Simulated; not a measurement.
# LuBi: vibrational heat capacity

LuBi in the cubic space group Fm3̄m, a = 6.131 Å. The phonons behind the curve were computed with PBEsol by density-functional perturbation theory on 4 × 4 × 4 wavevectors (a plane-wave cutoff of 1252 eV and 8 × 8 × 8 k-points).

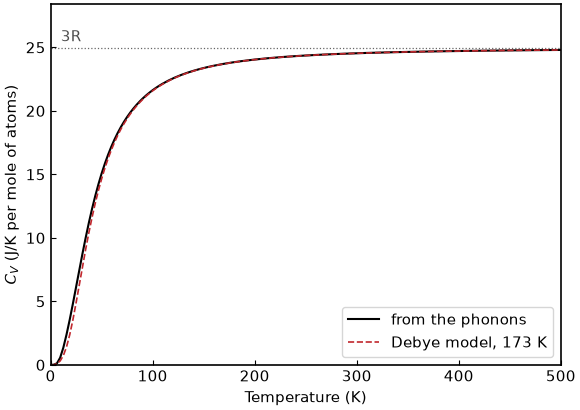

At 300 K the heat capacity is 24.5 J/K per mole of atoms, 98 % of the classical 3R = 24.9. Half of 3R is reached at 41 K and 90 % at 117 K. The highest phonon frequency is 129 cm⁻¹, which corresponds to 185 K: far below that temperature the stiffest modes are hardly excited. The dashed line is a Debye model with 173 K, taken from the second moment of the spectrum. It departs most near 22 K, where it is 1.3 J/K lower than the sum over the computed modes. The calculation is harmonic and at constant volume, so a measured heat capacity at constant pressure lies somewhat higher at high temperature.

The structure is taken as given: this run doesn't tell whether it is the form that the compound takes at room conditions.

Run time: 3.4 min on 16 threads of Arm Neoverse V2, shared host (DFPT phonons, PBEsol, LuBi, 2 atoms, k-mesh 8×8×8, cutoff 1251.7 eV, q-mesh 4×4×4).
